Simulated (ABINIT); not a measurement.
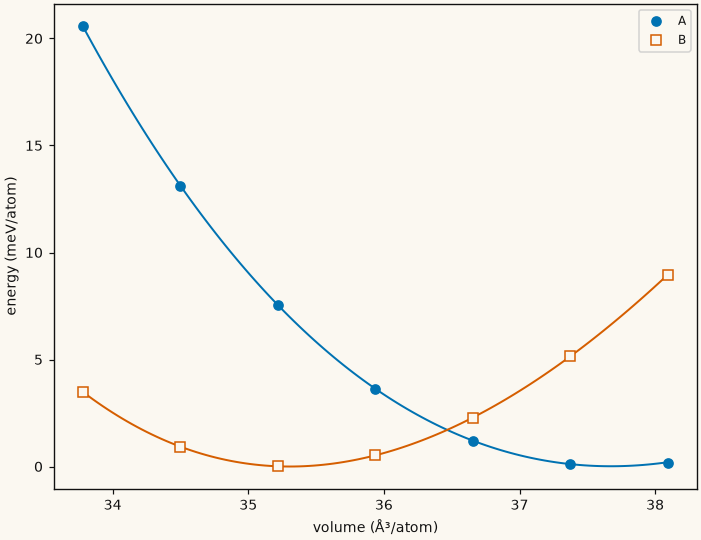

The figure compares two calculations of the energy against volume, each curve from its own zero. The first is for KBr, space group Fm-3m (No. 225).

The cell holds 2 atoms.

How it was computed, with ABINIT 10.8.3: plane-wave DFT, no spin polarisation; energies at scaled volumes of the given cell, shape and fractions fixed, counted from the fit's minimum, third-order Birch-Murnaghan fit. Level: PBEsol.

- k mesh: 7×7×7
- occupations: Fermi–Dirac
- smearing width: 0.05 eV
- potentials: JTH PAW PBE v2.0
- wave cutoff: 435.4 eV
- program settings: ecut fine grid 870.764 eV

In the second, the level changes from PBEsol to PW91. The second calculation uses wave cutoff 544.2277 eV.

Which of A and B is the second calculation, and what did the change do?

A. The equilibrium volume rises from 35.30 to 37.67 Å³/atom (+6.7 %) and the bulk modulus falls from 15.4 to 13.2 GPa (−14 %).

For both, limits of the calculation: pressures at fixed basis lie under the slope of the energies.

V0 and the bulk modulus come from third-order Birch–Murnaghan fits.

Wall time of the runs with 2 atoms in the input: PBEsol equation of state, 94 s on one thread of Arm Neoverse V2; PW91 equation of state, 2.2 min on one thread of Arm Neoverse V1. Launch command: `abinit run.abi > log 2>&1`. The times give a sense of scale, and aren't a controlled comparison. The hosts were shared with other jobs, which can slow a run.
